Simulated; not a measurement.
Field-gradient calculation, with input and output: Zn₁₈HS₁₇ (part 1 of 3)

Zn₁₈HS₁₇ (defect cell, 36 atoms in the cell), computed with DFT, PBE, plane waves, PAW, spin-polarised.

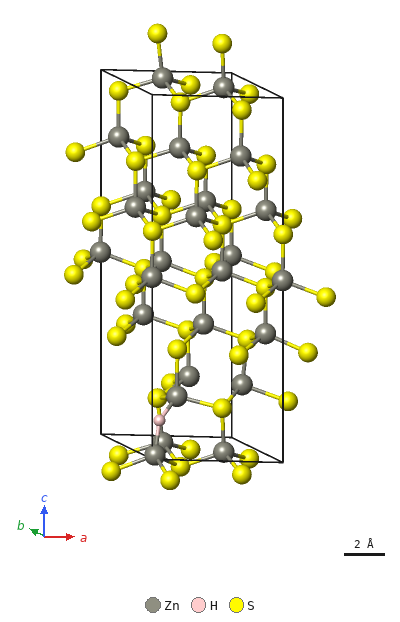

**Figure 1.** The input geometry (ball-and-stick view of the cell of the calculation, seen slightly off an axis; bonded neighbours outside the cell are drawn too). Near neighbours in the crystal (not all of them lie inside the picture): Zn has 1 H at 1.74 to 1.76 Å and 3 S at 2.34 to 2.41 Å; Zn has 4 S at 2.33 to 2.37 Å; Zn has 3 S at 2.32 to 2.46 Å; H has 2 Zn at 1.74 to 1.76 Å; S has 4 Zn at 2.32 to 2.46 Å.

The input:
```yaml
crystal:
  lattice:
    - [5.718, 3.3012888392, 0.0]
    - [-5.718, 3.3012888392, 0.0]
    - [0.0, 0.0, 18.68999]
  atoms:
    - { symbol: Zn, position: [0.032732245, 0.0323398954, 0.0097572314] }
    - { symbol: Zn, position: [0.3466758254, 0.6825405184, 0.0019953123] }
    - { symbol: Zn, position: [0.6829586966, 0.3461767272, 0.0019869524] }
    - { symbol: Zn, position: [-0.0059813148, -0.0063948568, 0.4996791296] }
    - { symbol: Zn, position: [0.3271092459, 0.6612383428, 0.5002529989] }
    - { symbol: Zn, position: [0.6617301909, 0.3266486296, 0.5002524043] }
    - { symbol: Zn, position: [0.3100338485, 0.3097458376, 0.1541160707] }
    - { symbol: Zn, position: [0.6518531493, -0.0569903496, 0.1684340324] }
    - { symbol: Zn, position: [-0.0566966033, 0.6517292058, 0.1683597417] }
    - { symbol: Zn, position: [0.3359851152, 1.0014301901, 0.6686771371] }
    - { symbol: Zn, position: [0.6700079031, 0.6695490553, 0.6674962575] }
    - { symbol: Zn, position: [0.0018952588, 0.3355700543, 0.6686708486] }
    - { symbol: Zn, position: [0.3217468754, 0.9915833304, 0.331490409] }
    - { symbol: Zn, position: [0.6453640993, 0.6448810011, 0.3324853635] }
    - { symbol: Zn, position: [-0.0078837886, 0.3213708392, 0.3314632975] }
    - { symbol: Zn, position: [0.3431972963, 0.342798662, 0.8338393251] }
    - { symbol: Zn, position: [0.6803864262, 0.0090820822, 0.8373755185] }
    - { symbol: Zn, position: [0.00946917, 0.6799986565, 0.8373930042] }
    - { symbol: H, position: [0.0892729367, 0.0890690897, 0.1009495568], spin: 1.0 }
    - { symbol: S, position: [0.2948946335, 0.6502529796, 0.1258282999] }
    - { symbol: S, position: [0.6505905306, 0.2943606287, 0.1258429484] }
    - { symbol: S, position: [0.0030157741, 0.0025833435, 0.625684809] }
    - { symbol: S, position: [0.3348591682, 0.6680976987, 0.6258747159] }
    - { symbol: S, position: [0.6685372714, 0.3343984961, 0.6258764661] }
    - { symbol: S, position: [0.3148904543, 0.3144376976, 0.2829826501] }
    - { symbol: S, position: [0.6560744501, -0.0150807692, 0.2923908084] }
    - { symbol: S, position: [-0.0146938377, 0.6555881066, 0.2923548904] }
    - { symbol: S, position: [0.3453630138, 1.0084169832, 0.7942613114] }
    - { symbol: S, position: [0.6772189564, 0.6768219811, 0.7927585877] }
    - { symbol: S, position: [0.0088256284, 0.3450048139, 0.7942565336] }
    - { symbol: S, position: [0.3276900039, 0.9947066448, 0.4571745963] }
    - { symbol: S, position: [0.6580152731, 0.6575553715, 0.4578298847] }
    - { symbol: S, position: [-0.0048230917, 0.3272755909, 0.4571477108] }
    - { symbol: S, position: [0.3551684825, 0.3547372966, 0.9583766115] }
    - { symbol: S, position: [0.6907519736, 0.0135958189, 0.9633214485] }
    - { symbol: S, position: [0.0140360054, 0.6903120757, 0.9633631357] }
magnetization:
  spin_polarized: true
kpoints:
  mp_grid: { grid: [3, 3, 1] }
scf:
  occupations: { method: fermi_dirac, width: 0.01 }
hamiltonian:
  xc: pbe
  pseudopotentials: { kind: paw }
output:
  forces: true
  stress: true
  populations: true
  efg:
    quadrupole_moments_barn: { Zn: 0.122, H: 0.00285783, S: -0.0694 }
    contact_densities: true
basis:
  xc_grid: 2
```

Run on 4 threads of Arm Neoverse V2, 24 GiB of memory available, shared host.

Run as:
```bash
dft run input.yaml --threads 4 --pin off --max-ram 8192MiB --backend cpu --events-out ev --progress --plain --runs-dir out
```

The program's output:
```
Engine: dft, aarch64-unknown-linux-gnu
Pseudopotentials: kind: paw
Pseudopotential: Zn, paw, valence charge 12, recommended cutoff 420 eV (normal), Zn.paw
Pseudopotential: H, paw, valence charge 1, recommended cutoff 420 eV (normal), H.paw
Pseudopotential: S, paw, valence charge 6, recommended cutoff 420 eV (normal), S.paw
Functional definition: PBE
  parameter kappa = 0.804
  parameter beta = 0.06672455060314922
  exchange = pbe_x(kappa = kappa, mu = beta*pi^2/3)
  correlation = pbe_c(beta = beta)
Crystal: 36 atoms, lattice volume = 705.613 Å³
Basis set: ecut = 420 eV, 13731 PW (Γ), exchange–correlation on 90×90×250 points (8 copies of the dense FFT grid, shifted against one another)
Bands: 196, of which v1, the nominal top of the filled ones, is band 160 counted from 1 (159 counted from 0)
Symmetry: 1 space group operations
Space group: P1 (ITA 1), of the structure as read, at distance tolerance 8.9e-5 Å
Magnetic group: BNS 1.1 (UNI 1), of the structure as read, at distance tolerance 8.9e-5 Å
k-points: 5 of 9 (time reversal used)
Non-local potential: Zn, projectors of the file, l = 0: 2, l = 1: 2, l = 2: 3, l = 3: 1
Non-local potential: H, projectors of the file, l = 0: 2, l = 1: 1
Non-local potential: S, projectors of the file, l = 0: 2, l = 1: 2, l = 2: 2
PAW form: soft (Blöchl's): semilocal exchange-correlation on the pseudo side does not see the compensation charge
PAW one-centre angular grid: Zn, 590 points (default); XC on 64 Gauss nodes
PAW one-centre angular grid: H, 110 points (default); XC on 64 Gauss nodes
PAW one-centre angular grid: S, 110 points (default); XC on 64 Gauss nodes
Initial density: superposition of atomic densities (chi_scale 0.1, normalization cell, long waves kept (reshape's long-wave potential 0.66 eV rms))
Starting moments: Σ|m| = 1 μB on 1 of 36 sites
Initial wavefunctions: pseudopotential atomic-orbital guess
Functional: x = pbe(κ = 0.804, μ = 0.2195149727645171), c = pbe(β = 0.06672455060314922)
iter 1 solved again at ethr=3.05e-3 eV; its pass at ethr=3.10e-3 eV (dr2=9.73e0 eV) is discarded
SCF iter   1: F=—  HF=-75120.175741 eV  |F-HF|=—  |Δ(HF+E_count)|=         —  Δρ=2.12e-2 (↑1.90e-2 ↓2.12e-2)  dr2=9.74e0  dr2_m=1.98e-1  M=0.178 μB ∫|m|=0.406 μB  β_m=0.30  ethr=3.05e-3  ⟨swp⟩=5.5  Hψ=10421  notcnv=0
preconditioner: auto → Resta (q_TF=auto, 2.390 Å⁻¹)  ε∞=6.3  [insulator: Δε(μ)=0.044 eV  Ē_g=10.832 eV  σ=0.010 eV  W_gap=0.80  n_scr=176 (ndim 8)  ℏωp=25.0 eV  f_vac=0.002  D(μ)=6.10/eV (n_scr^D=24)  ε∞_Penn≈6.3]
spin=Collinear: Resta preconditioning applied to the charge; magnetization (m = ρ↑ − ρ↓) channel mixes plain (no charge-response kernel on spin).
SCF iter   2: F=—  HF=-75119.468028 eV  |F-HF|=—  |Δ(HF+E_count)|=   7.08e-1  Δρ=1.47e-2 (↑1.20e-2 ↓1.47e-2)  dr2=4.80e0  dr2_m=1.47e-1  M=0.117 μB ∫|m|=0.283 μB  β_m=0.30  ethr=3.05e-3  ⟨swp⟩=3.4  Hψ=3084  notcnv=0  defer=71
SCF iter   3: F=—  HF=-75118.654351 eV  |F-HF|=—  |Δ(HF+E_count)|=   8.14e-1  Δρ=5.64e-3 (↑4.84e-3 ↓5.64e-3)  dr2=3.52e-1  dr2_m=9.85e-2  M=0.111 μB ∫|m|=0.208 μB  β_m=0.30  ethr=1.50e-3  ⟨swp⟩=2.8  Hψ=4110  notcnv=0  defer=300
SCF iter   4: F=—  HF=-75118.730689 eV  |F-HF|=—  |Δ(HF+E_count)|=   7.63e-2  Δρ=3.73e-3 (↑3.73e-3 ↓3.40e-3)  dr2=9.72e-2  dr2_m=5.93e-2  M=0.111 μB ∫|m|=0.181 μB  β_m=0.30  ethr=1.10e-4  ⟨swp⟩=2.1  Hψ=3751  notcnv=0  defer=300
SCF iter   5: F=—  HF=-75118.805178 eV  |F-HF|=—  |Δ(HF+E_count)|=   7.45e-2  Δρ=2.70e-3 (↑2.70e-3 ↓2.19e-3)  dr2=1.29e-2  dr2_m=3.43e-2  M=0.111 μB ∫|m|=0.163 μB  β_m=0.30  ethr=3.05e-5  ⟨swp⟩=2.6  Hψ=3175  notcnv=0  defer=300
SCF iter   6: F=—  HF=-75118.830597 eV  |F-HF|=—  |Δ(HF+E_count)|=   2.54e-2  Δρ=1.91e-3 (↑1.91e-3 ↓1.74e-3)  dr2=5.63e-3  dr2_m=2.00e-2  M=0.111 μB ∫|m|=0.150 μB  β_m=0.30  ethr=4.04e-6  ⟨swp⟩=2.0  Hψ=3150  notcnv=0  defer=300
SCF iter   7: F=—  HF=-75118.848585 eV  |F-HF|=—  |Δ(HF+E_count)|=   1.80e-2  Δρ=1.39e-3 (↑1.31e-3 ↓1.39e-3)  dr2=4.94e-4  dr2_m=1.16e-2  M=0.111 μB ∫|m|=0.140 μB  β_m=0.30  ethr=1.76e-6  ⟨swp⟩=2.0  Hψ=3320  notcnv=0  defer=300
Mixer restart at iter 7: flushing history
spin-set hold released at iteration 7 (site moments contracting): the magnetisation degrees of freedom join the quasi-Newton model from the next iteration; the mixer history was flushed
SCF iter   8: F=—  HF=-75118.856095 eV  |F-HF|=—  |Δ(HF+E_count)|=   7.51e-3  Δρ=1.08e-3 (↑1.00e-3 ↓1.08e-3)  dr2=3.48e-4  dr2_m=6.90e-3  M=0.110 μB ∫|m|=0.133 μB  β_m=0.65  ethr=1.55e-7  ⟨swp⟩=3.0  Hψ=3651  notcnv=0  defer=300
SCF iter   9: F=—  HF=-75118.866897 eV  |F-HF|=—  |Δ(HF+E_count)|=   1.08e-2  Δρ=8.25e-5 (↑8.25e-5 ↓7.39e-5)  dr2=6.66e-5  dr2_m=1.55e-5  M=0.109 μB ∫|m|=0.114 μB  β_m=0.64  ethr=1.09e-7  ⟨swp⟩=4.6  Hψ=5289  notcnv=0  defer=300
SCF iter  10: F=—  HF=-75118.866292 eV  |F-HF|=—  |Δ(HF+E_count)|=   6.06e-4  Δρ=3.52e-5 (↑3.52e-5 ↓3.42e-5)  dr2=1.61e-5  dr2_m=5.39e-6  M=0.109 μB ∫|m|=0.114 μB  β_m=0.65  ethr=2.09e-8  ⟨swp⟩=2.0  Hψ=3536  notcnv=0  defer=300
SCF iter  11: F=—  HF=-75118.866308 eV  |F-HF|=—  |Δ(HF+E_count)|=   1.65e-5  Δρ=1.72e-5 (↑1.64e-5 ↓1.72e-5)  dr2=4.28e-6  dr2_m=1.30e-6  M=0.110 μB ∫|m|=0.114 μB  β_m=0.83  ethr=5.03e-9  ⟨swp⟩=2.0  Hψ=3087  notcnv=0  defer=300
SCF iter  12: F=—  HF=-75118.866316 eV  |F-HF|=—  |Δ(HF+E_count)|=   7.74e-6  Δρ=5.31e-6 (↑5.31e-6 ↓5.18e-6)  dr2=7.48e-7  dr2_m=1.03e-7  M=0.110 μB ∫|m|=0.114 μB  β_m=0.91  ethr=1.34e-9  ⟨swp⟩=2.3  Hψ=3253  notcnv=0  defer=300
SCF iter  13: F=—  HF=-75118.866317 eV  |F-HF|=—  |Δ(HF+E_count)|=   1.09e-6  Δρ=2.40e-6 (↑2.29e-6 ↓2.40e-6)  dr2=1.40e-7  dr2_m=1.20e-9  M=0.110 μB ∫|m|=0.115 μB  β_m=0.85  ethr=2.34e-10  ⟨swp⟩=2.5  Hψ=3261  notcnv=0  defer=300
SCF iter  14: F=-75118.866317 eV  HF=-75118.866317 eV  |F-HF|=4.58e-8  |Δ(HF+E_count)|=   5.84e-8  Δρ=1.44e-6 (↑1.44e-6 ↓1.43e-6)  dr2=4.43e-8  dr2_m=2.65e-10  M=0.110 μB ∫|m|=0.115 μB  ethr=3.13e-11  ⟨swp⟩=14.0  Hψ=11059  notcnv=0
SCF 1 converged in 14 iterations: F = -75118.866317 eV  dr2 = 4.43e-8
  greatest PAW one-centre occupation: 0.985 electrons in one spin orbital (limit 2), on the Zn atom at site 8 (counted from 0), in its partial waves of l = 2
```

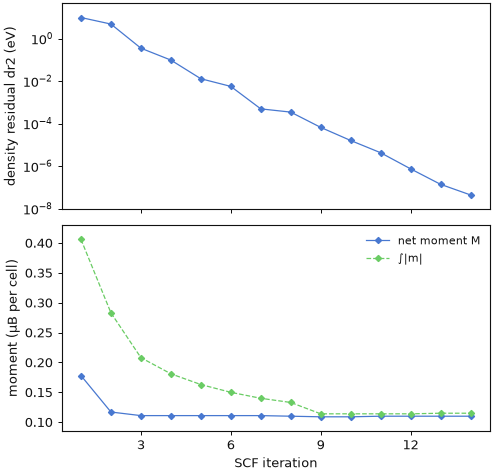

**Figure 2.** Convergence of the self-consistent field: density residual dr2 and magnetic moment against the SCF iteration. The residual falls at every step. The net moment stays at 0.1 μB per cell.

```
SCF converged after 14 iterations
Magnetization: 0.1097 μB (159.5549 up, 159.4451 down)
Absolute magnetization: 0.1152 μB (∫|ρ↑−ρ↓|, with the PAW one-centre terms)
Spin contamination: 0.0001 ħ² per cell (⟨S²⟩ above its minimum at these occupations)
Per-site moments (μB) at R_I (Å): [(0.000723554108528596, 0.7197803947448966), (-7.793831107487942e-6, 0.9626436911662122), (-7.992288880161751e-6, 0.9628331910188483), (0.0001762925536288387, 0.9646398196981931), (6.553969880237325e-5, 0.963510731127769), (6.570335492104978e-5, 0.9635526075187355), (0.000575373939630417, 0.7275879351184661), (0.0079198557842695, 0.9558477746871118), (0.007781900260392468, 0.9562443056326844), (3.1841521880794767e-5, 0.9644966296303846), (4.927644263377556e-5, 0.9625829984411348), (3.1601857880136617e-5, 0.9644477175579652), (0.0005458277630434732, 0.9641382436786868), (4.978179425393184e-5, 0.9626935504384817), (0.0005411363267249349, 0.9640604913729203), (7.992901542903362e-5, 0.9606871914020553), (3.627046925774945e-5, 0.9640190820006383), (3.409204282396393e-5, 0.9639889298519982), (0.0038774411121059657, 0.7197803947448966), (0.005309761507255645, 0.9558477746871118), (0.005066645642413176, 0.9562443056326844), (0.00022942620894064565, 0.9625829984411348), (0.0001349355308864595, 0.9644477175579652), (0.00013450818065695918, 0.9644966296303846), (0.00023889093502185818, 0.9640894130755012), (0.0032784193421921907, 0.9618389389379839), (0.003209266808333221, 0.9622088912932161), (7.778470626236397e-5, 0.9632776861397245), (0.0001683568714146756, 0.9632864611064645), (7.787503283866822e-5, 0.9633162305937462), (0.0007639126129768577, 0.9646438913329691), (0.0002002722629786703, 0.963510731127769), (0.0007667492903381868, 0.9646398196981931), (0.0011141296154046534, 0.9606871914020553), (7.445731566264393e-5, 0.9638574058560817), (7.276056092291764e-5, 0.9639014380558644)]
Free energy (F): -75118.866317 eV
Harris-Foulkes:  -75118.866317 eV  (|F-HF|=4.58e-8)
Internal energy: -75118.863605 eV  (E = F + TS)
E sigma→0 (E₀):  -75118.864961 eV
Entropy (-TS):   -0.002712 eV (-0.075 meV/atom)
Fermi energy:    7.235185 eV
--- Per-component energies (eV) ---
  E_band       = 38.163565
  E_kinetic    = 4191.734112
  E_local      = -36783.290665  (includes V_loc(G=0)·N_el)
  E_nonlocal   = 11542.749920
  E_hartree    = 15378.497209
  E_xc         = -4127.695728
  E_vxc        = -2431.435985  (∫ρ·V_xc dr)
  E_paw        = -43113.884395  (= ΣΔE_a)
  E_vpaw       = -7238.567252  (= ΣTr[D̂ρ^β])
  E_aug_tail   = -0.007680  (compensation charges beyond the density's cutoff)
  E_ewald      = -22206.966378
  E_smearing   = -0.002712  (= −TS)
  E_closure    = -0.000000  (closes the sum)
  Σ components = -75118.866317   (vs F -75118.866317, Δ=0.00e0)
--- Forces (eV/Å), atoms counted from 1 ---
  atom   1  Zn     0.00036169    -0.01192648     0.00060176
  atom   2  Zn    -0.00005318     0.00959276     0.00454072
  atom   3  Zn    -0.00027644     0.00892689     0.00733252
  atom   4  Zn     0.00026810     0.00378536     0.00582053
  atom   5  Zn    -0.00327677    -0.00018739     0.00578529
  atom   6  Zn     0.00225458    -0.00063991     0.00580461
  atom   7  Zn     0.00412553    -0.00572399    -0.00469236
  atom   8  Zn     0.01199526     0.00618274    -0.01456108
  atom   9  Zn    -0.01021443     0.00425041    -0.01345560
  atom  10  Zn    -0.00077395    -0.00051166     0.00158025
  atom  11  Zn    -0.00024302     0.00022925     0.00355253
  atom  12  Zn     0.00060966    -0.00087794     0.00227154
  atom  13  Zn    -0.00225783    -0.00352196    -0.00057167
  atom  14  Zn    -0.00078731     0.00209410     0.00059236
  atom  15  Zn     0.00079457    -0.00302136     0.00035047
  atom  16  Zn    -0.00048892     0.00957208    -0.01495392
  atom  17  Zn     0.00184629     0.00189854    -0.00574550
  atom  18  Zn    -0.00172098     0.00139815    -0.00393883
  atom  19  H      0.00046673    -0.01715410     0.01913253
  atom  20  S     -0.00364953     0.00181953    -0.00758091
  atom  21  S     -0.00218378     0.00358373    -0.00977399
  atom  22  S      0.00008801     0.00207016    -0.00342667
  atom  23  S      0.00078032     0.00000452    -0.00500685
  atom  24  S     -0.00089084    -0.00017468    -0.00527666
  atom  25  S      0.00064015    -0.00383643    -0.00062261
  atom  26  S     -0.00133246    -0.00049454     0.01011946
  atom  27  S      0.00264766     0.00332114     0.00936785
  atom  28  S     -0.00091035     0.00111173     0.00208460
  atom  29  S      0.00034700    -0.00130134     0.00110071
  atom  30  S      0.00184474     0.00055306     0.00260667
  atom  31  S     -0.00245634    -0.00096078    -0.00434643
  atom  32  S      0.00004536    -0.00101488    -0.00537833
  atom  33  S      0.00298443    -0.00174250    -0.00259229
  atom  34  S      0.00032712    -0.00893715     0.01415141
  atom  35  S      0.00477746     0.00053829     0.00414267
  atom  36  S     -0.00568752     0.00108841     0.00095334
  max |Σ_I F_I| component: 3.19e-5 eV/Å
--- Stress (GPa, compression-positive) ---
        0.678026      -0.001365       0.000153
       -0.001365       1.803648      -0.518135
        0.000153      -0.518135       0.983478
  P = ⅓ Tr σ = 1.1551 GPa (11.551 kbar)
```

Cost: the run behind this (36 atoms in its input) took 1.7 min of wall time on 4 threads of Arm Neoverse V2. The machine was shared, and the program was a development build.
